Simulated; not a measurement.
## Run report: NaLaMgTeO6, single-point calculation

System: NaLaMgTeO6 (P1, 20 atoms in the cell).
Method: DFT PBE, scalar-relativistic, plane waves, PAW, no spin polarisation.

The structure derives from a Materials Project entry. Figures and captions count atoms from 1; the log counts them from 0 in places.

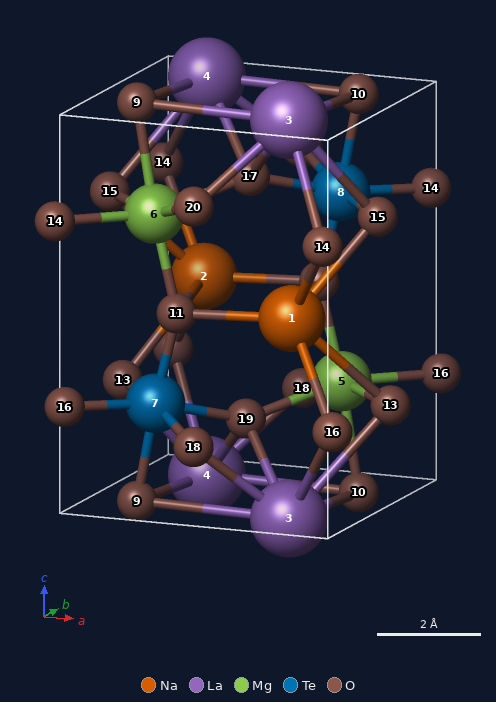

**Figure 1.** The structure (ball-and-stick view of the cell of the calculation, seen slightly off an axis; atoms are numbered from 1 in the order of the input).

Input:
```yaml
crystal:
  lattice:
    - [5.62565, 0.0, 0.0]
    - [0.0, 5.599857, 0.0]
    - [-0.036563, 0.0, 7.946026]
  atoms:
    - { symbol: Na, position: [0.765399, 0.25, 0.50083] }
    - { symbol: Na, position: [0.234601, 0.75, 0.49917] }
    - { symbol: La, position: [0.754566, 0.25, 0.998171] }
    - { symbol: La, position: [0.245434, 0.75, 0.001829] }
    - { symbol: Mg, position: [0.748131, 0.75, 0.268599] }
    - { symbol: Mg, position: [0.251869, 0.25, 0.731401] }
    - { symbol: Te, position: [0.255603, 0.25, 0.25585] }
    - { symbol: Te, position: [0.744397, 0.75, 0.74415] }
    - { symbol: O, position: [0.187616, 0.25, 0.00646] }
    - { symbol: O, position: [0.812384, 0.75, 0.99354] }
    - { symbol: O, position: [0.335197, 0.25, 0.486194] }
    - { symbol: O, position: [0.664803, 0.75, 0.513806] }
    - { symbol: O, position: [0.0329156771, 0.4995164377, 0.2630006535] }
    - { symbol: O, position: [0.983229, 0.996076, 0.732377] }
    - { symbol: O, position: [0.983229, 0.503924, 0.732377] }
    - { symbol: O, position: [0.016771, 0.003924, 0.267623] }
    - { symbol: O, position: [0.504063, 0.508791, 0.803201] }
    - { symbol: O, position: [0.495937, 0.008791, 0.196799] }
    - { symbol: O, position: [0.495937, 0.491209, 0.196799] }
    - { symbol: O, position: [0.504063, 0.991209, 0.803201] }
basis:
  ecutwfc: 420
  fft_grid_basis: typed
kpoints:
  mp_grid: { grid: [6, 6, 4] }
hamiltonian:
  xc: pbe
  pseudopotentials: { kind: paw }
scf:
  occupations: { method: gaussian, width: 0.05 }
output:
  forces: true
  stress: true
  eigenvalues: true
  bader: true
  write_density: true
  volumetric_format: npy
```

Run as:
```bash
dft run input.yaml --threads 4 --pin off --max-ram 8192MiB --backend cpu --events-out ev --progress --plain --runs-dir out
```

The program's output:
```
Engine: dft, aarch64-unknown-linux-gnu
Pseudopotentials: kind: paw
Pseudopotential: Na, paw, valence charge 9, recommended cutoff 420 eV (normal), Na.paw
Pseudopotential: La, paw, valence charge 11, recommended cutoff 420 eV (normal), La.paw
Pseudopotential: Mg, paw, valence charge 10, recommended cutoff 420 eV (normal), Mg.paw
Pseudopotential: Te, paw, valence charge 16, recommended cutoff 420 eV (normal), Te.paw
Pseudopotential: O, paw, valence charge 6, recommended cutoff 420 eV (normal), O.paw
Functional definition: PBE
  parameter kappa = 0.804
  parameter beta = 0.06672455060314922
  exchange = pbe_x(kappa = kappa, mu = beta*pi^2/3)
  correlation = pbe_c(beta = beta)
Crystal: 20 atoms, lattice volume = 250.322 Å³
Basis set: ecut = 420 eV, 4883 PW (Γ), exchange–correlation on 80×80×108 points (8 copies of the dense FFT grid, shifted against one another)
Bands: 102, of which v1, the nominal top of the filled ones, is band 82 counted from 1 (81 counted from 0)
Symmetry: 1 space group operations
Space group: P1 (ITA 1), of the structure as read, at distance tolerance 6.3e-5 Å
k-points: 76 of 144 (time reversal used)
Non-local potential: Na, projectors of the file, l = 0: 3, l = 1: 2, l = 2: 1
Non-local potential: La, projectors of the file, l = 0: 3, l = 1: 2, l = 2: 2, l = 3: 3
Non-local potential: Mg, projectors of the file, l = 0: 3, l = 1: 2, l = 2: 1
Non-local potential: Te, projectors of the file, l = 0: 2, l = 1: 2, l = 2: 2, l = 3: 2
Non-local potential: O, projectors of the file, l = 0: 2, l = 1: 2, l = 2: 1
PAW form: soft (Blöchl's): semilocal exchange-correlation on the pseudo side does not see the compensation charge
PAW one-centre angular grid: Na, 110 points (default); XC on 64 Gauss nodes
PAW one-centre angular grid: La, 590 points (default); XC on 64 Gauss nodes
PAW one-centre angular grid: Mg, 110 points (default); XC on 64 Gauss nodes
PAW one-centre angular grid: Te, 590 points (default); XC on 64 Gauss nodes
PAW one-centre angular grid: O, 110 points (default); XC on 64 Gauss nodes
Initial density: superposition of atomic densities (neutral atoms: chi_scale 0, normalization atom), corrected by the library's trained network
Initial wavefunctions: pseudopotential atomic-orbital guess
Functional: x = pbe(κ = 0.804, μ = 0.2195149727645171), c = pbe(β = 0.06672455060314922)
SCF iter   1: F=—  HF=-40103.338191 eV  |F-HF|=—  |Δ(HF+E_count)|=         —  Δρ=3.02e-3  dr2=3.65e-2  ethr=1.77e-3  ⟨swp⟩=5.5  Hψ=31644  notcnv=0  defer=38
preconditioner: auto → Resta (q_TF=auto, 2.543 Å⁻¹)  ε∞=4.6  [insulator: Δε(μ)=2.613 eV  Ē_g=13.555 eV  σ=0.050 eV  W_gap=1.00  n_scr=66 (ndim 8)  ℏωp=25.7 eV  f_vac=0.035  D(μ)=0.00/eV (n_scr^D=0)  ε∞_Penn≈4.6]
SCF iter   2: F=—  HF=-40103.333542 eV  |F-HF|=—  |Δ(HF+E_count)|=   4.65e-3  Δρ=1.58e-3  dr2=7.13e-3  ethr=2.23e-5  ⟨swp⟩=2.0  Hψ=13060  notcnv=0  defer=118
SCF iter   3: F=—  HF=-40103.333232 eV  |F-HF|=—  |Δ(HF+E_count)|=   3.10e-4  Δρ=6.70e-4  dr2=2.35e-3  ethr=4.35e-6  ⟨swp⟩=2.1  Hψ=9752  notcnv=0
automatic band count: iteration 3 solves 95 bands in place of 102: the levels show a gap, and the empty bands left out lie too high to hold charge; the band table lists the bands solved (type scf.n_extra_bands for more)
SCF iter   4: F=—  HF=-40103.332966 eV  |F-HF|=—  |Δ(HF+E_count)|=   2.66e-4  Δρ=2.11e-4  dr2=1.09e-4  ethr=1.43e-6  ⟨swp⟩=2.0  Hψ=9424  notcnv=0
SCF iter   5: F=—  HF=-40103.332972 eV  |F-HF|=—  |Δ(HF+E_count)|=   5.54e-6  Δρ=1.34e-4  dr2=3.72e-5  ethr=6.62e-8  ⟨swp⟩=2.0  Hψ=11255  notcnv=0
SCF iter   6: F=—  HF=-40103.332778 eV  |F-HF|=—  |Δ(HF+E_count)|=   1.94e-4  Δρ=3.97e-5  dr2=3.72e-6  ethr=2.27e-8  ⟨swp⟩=2.0  Hψ=12716  notcnv=0
SCF iter   7: F=—  HF=-40103.332778 eV  |F-HF|=—  |Δ(HF+E_count)|=   5.55e-7  Δρ=1.31e-5  dr2=4.95e-7  ethr=2.27e-9  ⟨swp⟩=2.0  Hψ=10139  notcnv=0
SCF iter   8: F=—  HF=-40103.332779 eV  |F-HF|=—  |Δ(HF+E_count)|=   2.28e-7  Δρ=7.22e-6  dr2=1.13e-7  ethr=6.10e-11  ⟨swp⟩=10.0  Hψ=35007  notcnv=0
SCF iter   9: F=-40103.332779 eV  HF=-40103.332779 eV  |F-HF|=1.72e-9  |Δ(HF+E_count)|=   5.47e-9  Δρ=2.34e-6  dr2=1.46e-8  ethr=6.10e-11  ⟨swp⟩=4.0  Hψ=23782  notcnv=0
SCF 1 converged in 9 iterations: F = -40103.332779 eV  dr2 = 1.46e-8
  greatest PAW one-centre occupation: 1.000 electrons in one spin orbital (limit 2), on the Mg atom at site 5 (counted from 0), in its partial waves of l = 0
```

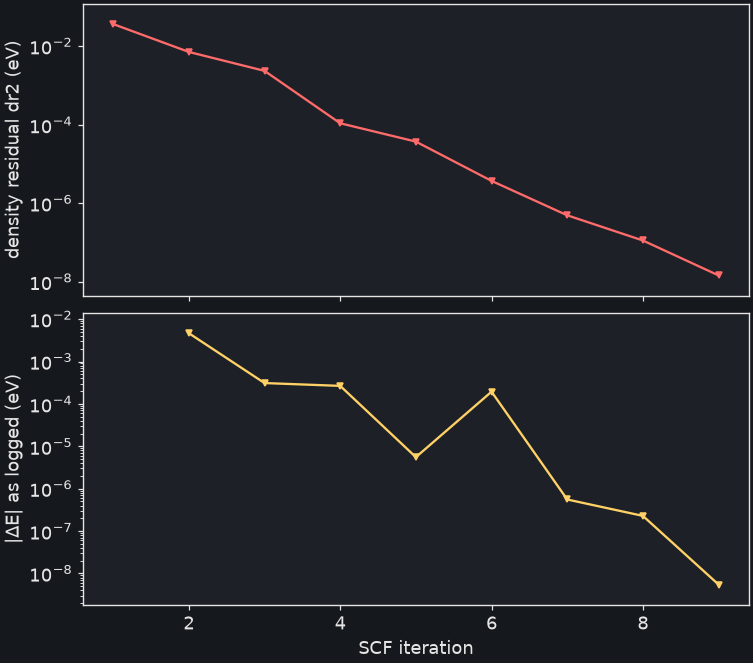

**Figure 2.** Convergence of the self-consistent field: density residual dr2 and size of the energy change against the SCF iteration. The residual falls at every step.

```
SCF converged after 9 iterations
Free energy (F): -40103.332779 eV
Harris-Foulkes:  -40103.332779 eV  (|F-HF|=1.72e-9)
Internal energy: -40103.332779 eV  (E = F + TS)
E sigma→0 (E₀):  -40103.332779 eV
Fermi energy:    9.633059 eV
--- Per-component energies (eV) ---
  E_band       = -1481.135457
  E_kinetic    = 3264.989210
  E_local      = -12177.505150  (includes V_loc(G=0)·N_el)
  E_nonlocal   = 570.860742
  E_hartree    = 5076.063003
  E_xc         = -1557.672468
  E_vxc        = -1821.390683  (∫ρ·V_xc dr)
  E_paw        = -23178.814289  (= ΣΔE_a)
  E_vpaw       = -1470.247275  (= ΣTr[D̂ρ^β])
  E_aug_tail   = 0.029054  (compensation charges beyond the density's cutoff)
  E_ewald      = -12101.282879
  E_smearing   = -0.000000  (= −TS)
  E_closure    = 0.000000  (closes the sum)
  Σ components = -40103.332779   (vs F -40103.332779, Δ=0.00e0)
--- Forces (eV/Å), atoms counted from 1 ---
  atom   1  Na    -0.02421345    -0.02740356     0.03361728
  atom   2  Na     0.02246571     0.00611329     0.00271031
  atom   3  La    -0.02256322    -0.01744423    -0.05831433
  atom   4  La     0.03335558    -0.03198881     0.02534324
  atom   5  Mg     0.01524573    -0.03601843    -0.04015272
  atom   6  Mg     0.01345140    -0.00899974     0.01404537
  atom   7  Te     0.71393219    -0.52244085    -0.05996215
  atom   8  Te     0.02643061     0.01241352    -0.00842107
  atom   9  O      0.00572839    -0.10044478    -0.12654796
  atom  10  O      0.00717341    -0.00812630     0.06655306
  atom  11  O     -0.02369547    -0.02320656     0.01454595
  atom  12  O      0.04902639    -0.03743305    -0.05345422
  atom  13  O     -1.14994685     0.77661132     0.26755823
  atom  14  O     -0.01765857    -0.01114332    -0.03245503
  atom  15  O     -0.01113729     0.00155197    -0.04272636
  atom  16  O     -0.09943371     0.08391639     0.05558158
  atom  17  O      0.00387736    -0.01564184    -0.02711273
  atom  18  O      0.05292834    -0.03750162     0.01475880
  atom  19  O      0.38046253    -0.02389978    -0.01446066
  atom  20  O      0.02458473     0.02108811    -0.03112110
  max |Σ_I F_I| component: 1.45e-5 eV/Å
--- Stress (GPa, compression-positive) ---
        0.890221      -0.471351      -0.182530
       -0.471351       0.547055       0.128174
       -0.182531       0.128174       0.322356
  P = ⅓ Tr σ = 0.5865 GPa (5.865 kbar)
--- Band table (eV; the first three rows and the last of 76) ---
  k-point 0: bands = ["-64.5422", "-64.4399", "-41.2583", "-41.1843", "-31.3078", "-31.3002", "-31.2983", "-31.2030", "-31.2003", "-31.1976", "-29.1585", "-29.1528", "-29.1264", "-29.1069", "-29.0743", "-29.0652", "-29.0604", "-29.0294", "-29.0157", "-29.0125", "-21.7978", "-21.6796", "-13.2064", "-13.1777", "-13.1621", "-13.1281", "-13.1026", "-13.0918", "-10.8140", "-10.7312", "-9.1572", "-9.0428", "-8.7624", "-8.6444", "-8.5905", "-8.5467", "-8.0939", "-7.7083", "-7.6703", "-7.5679", "-5.5739", "-5.3835", "-5.3065", "-5.1978", "-4.9317", "-4.9166", "-1.2698", "-0.3740", "3.1216", "3.1504", "3.2370", "3.2654", "3.2817", "3.6788", "4.8369", "4.9213", "5.7313", "5.7495", "5.8032", "5.9563", "5.9857", "6.3392", "6.4844", "6.7242", "6.7591", "6.7746", "6.8791", "6.9873", "7.0729", "7.0940", "7.1548", "7.1730", "7.2288", "7.3733", "7.5945", "7.6308", "7.7682", "7.7816", "7.8073", "8.2006", "8.2459", "8.2927", "10.9553", "12.3855", "12.9176", "12.9453", "12.9990", "13.0514", "13.1286", "13.1352", "13.1581", "13.1948", "13.2227", "13.2338", "13.2757"]
  k-point 1: bands = ["-64.5422", "-64.4399", "-41.2583", "-41.1843", "-31.3078", "-31.3002", "-31.2983", "-31.2030", "-31.2003", "-31.1976", "-29.1585", "-29.1528", "-29.1264", "-29.1069", "-29.0743", "-29.0652", "-29.0604", "-29.0294", "-29.0157", "-29.0125", "-21.7978", "-21.6796", "-13.2062", "-13.1777", "-13.1621", "-13.1279", "-13.1026", "-13.0918", "-10.8549", "-10.6860", "-9.1531", "-9.0410", "-8.7654", "-8.6478", "-8.6259", "-8.5378", "-8.0476", "-7.7317", "-7.6731", "-7.5722", "-5.5742", "-5.3835", "-5.3081", "-5.1968", "-4.9291", "-4.9114", "-1.1606", "-0.4937", "3.0695", "3.1928", "3.1994", "3.2403", "3.3218", "3.5515", "4.9062", "5.1862", "5.7229", "5.7331", "5.7891", "5.9970", "6.1631", "6.3082", "6.3604", "6.5487", "6.7024", "6.7555", "6.9333", "7.0607", "7.0811", "7.1089", "7.1463", "7.1607", "7.2900", "7.3241", "7.4646", "7.6624", "7.6740", "7.7523", "7.8744", "8.1734", "8.2375", "8.3014", "11.2013", "12.2485", "12.9189", "12.9452", "12.9987", "13.0492", "13.1194", "13.1396", "13.1723", "13.2115", "13.2194", "13.2357", "13.2701"]
  k-point 2: bands = ["-64.5422", "-64.4399", "-41.2583", "-41.1843", "-31.3078", "-31.3002", "-31.2983", "-31.2030", "-31.2003", "-31.1976", "-29.1585", "-29.1528", "-29.1264", "-29.1069", "-29.0743", "-29.0652", "-29.0604", "-29.0294", "-29.0157", "-29.0125", "-21.7978", "-21.6796", "-13.2059", "-13.1777", "-13.1620", "-13.1277", "-13.1026", "-13.0918", "-10.8806", "-10.6561", "-9.1489", "-9.0392", "-8.7685", "-8.6539", "-8.6483", "-8.5384", "-7.9908", "-7.7715", "-7.6707", "-7.5768", "-5.5746", "-5.3835", "-5.3097", "-5.1958", "-4.9257", "-4.9070", "-0.9815", "-0.6832", "3.0389", "3.1744", "3.1990", "3.2295", "3.3452", "3.4599", "4.9582", "5.5243", "5.6843", "5.7143", "5.8931", "6.0091", "6.0311", "6.2908", "6.4105", "6.6376", "6.7169", "6.7298", "6.7371", "6.9803", "7.0284", "7.0672", "7.1070", "7.1231", "7.2732", "7.4854", "7.4937", "7.5716", "7.6205", "7.8662", "7.8829", "8.0898", "8.2313", "8.3077", "11.5485", "11.9982", "12.9201", "12.9452", "12.9984", "13.0471", "13.1167", "13.1450", "13.1773", "13.2148", "13.2281", "13.2378", "13.2646"]
  k-point 75: bands = ["-64.5422", "-64.4399", "-41.2583", "-41.1843", "-31.3078", "-31.3002", "-31.2983", "-31.2030", "-31.2004", "-31.1976", "-29.1585", "-29.1528", "-29.1265", "-29.1069", "-29.0743", "-29.0653", "-29.0604", "-29.0293", "-29.0157", "-29.0126", "-21.7570", "-21.7117", "-13.2047", "-13.1830", "-13.1683", "-13.1268", "-13.1042", "-13.0949", "-10.8519", "-10.7832", "-9.0556", "-9.0159", "-8.9274", "-8.8630", "-8.6547", "-8.5910", "-7.9694", "-7.9236", "-7.6037", "-7.5798", "-5.3216", "-5.3044", "-5.1615", "-5.1144", "-4.7948", "-4.7855", "-0.3331", "-0.2750", "3.0865", "3.1299", "3.2442", "3.2675", "3.4825", "3.5076", "4.9771", "4.9930", "5.3591", "5.3665", "5.5414", "5.5685", "5.9686", "5.9892", "6.0593", "6.0699", "6.2743", "6.3113", "6.8971", "6.9127", "6.9885", "7.0478", "7.1542", "7.2133", "7.2211", "7.2791", "7.3325", "7.3412", "7.4883", "7.4991", "7.8694", "7.8823", "8.0243", "8.0265", "12.5608", "12.6769", "12.9965", "13.0029", "13.0403", "13.0663", "13.0893", "13.1162", "13.1237", "13.1288", "13.1777", "13.2002", "13.2482"]
--- Bader charges: 20 sites ---
  site symbol  charge [e]  shift [e]
     0     Na      0.8842     0.0002
     1     Na      0.8840     0.0002
     2     La      2.1116     0.0001
     3     La      2.1156     0.0001
     4     Mg      1.7522     0.0040
     5     Mg      1.7520     0.0042
     6     Te      3.2501     0.0215
     7     Te      3.2225     0.0204
     8      O     -1.3116     0.0026
     9      O     -1.3095     0.0026
    10      O     -1.3404     0.0056
    11      O     -1.3387     0.0056
    12      O     -1.3494     0.0053
    13      O     -1.3444     0.0044
    14      O     -1.3450     0.0044
    15      O     -1.3477     0.0044
    16      O     -1.3191     0.0037
    17      O     -1.3192     0.0036
    18      O     -1.3282     0.0037
    19      O     -1.3191     0.0037
  estimated error of the sums over rays = 4.2e-4 e
```

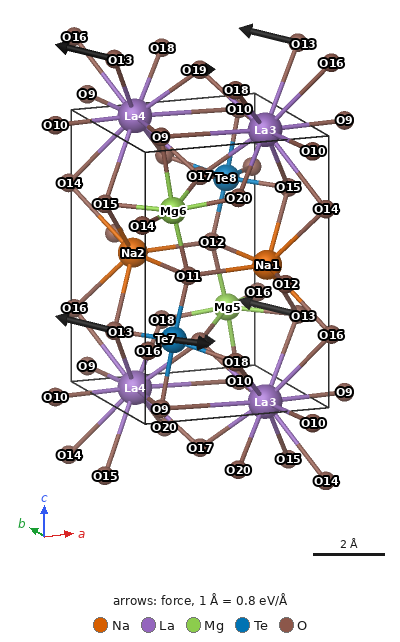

**Figure 3.** Forces on the atoms as black arrows (ball-and-stick view of the cell of the calculation, seen slightly off an axis; bonded neighbours outside the cell are drawn too; atoms are numbered from 1 in the order of the input); the smallest are left out. The largest act on O13 (1.41 eV/Å); Te7 (0.89 eV/Å). The geometry is not a stationary point of this energy.

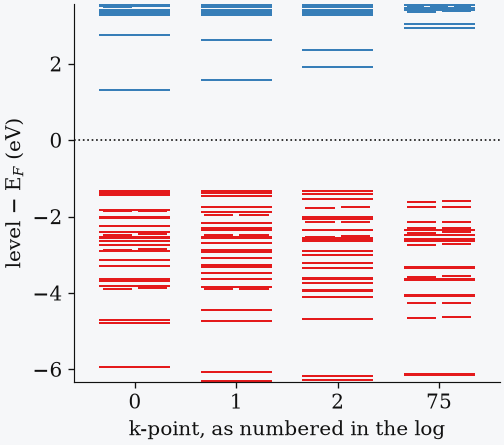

**Figure 4.** Kohn–Sham levels near the Fermi level (dotted) at the few k-points that the log prints; levels within 0.02 eV of each other stand side by side. Among these points the highest filled and lowest empty levels are 2.65 eV apart, which is the gap on the mesh.

Summary:

| quantity | value |
| --- | --- |
| outcome | converged |
| space group (tolerance 0.01 Å) | P1 (1) |
| electrons treated | 164 |
| free energy | −40103.3328 eV |
| Fermi energy | 9.633 eV |
| gap on the k-point mesh | 2.65 eV |
| pressure | 0.59 GPa |
| largest force (length of the vector) | 1.413 eV/Å |
| hardware | 4 threads of Arm Neoverse N1, 98 GiB of memory available, shared host |
| wall time | 2.9 min (CPU time 11 min) |
| peak memory | 1.7 GiB |
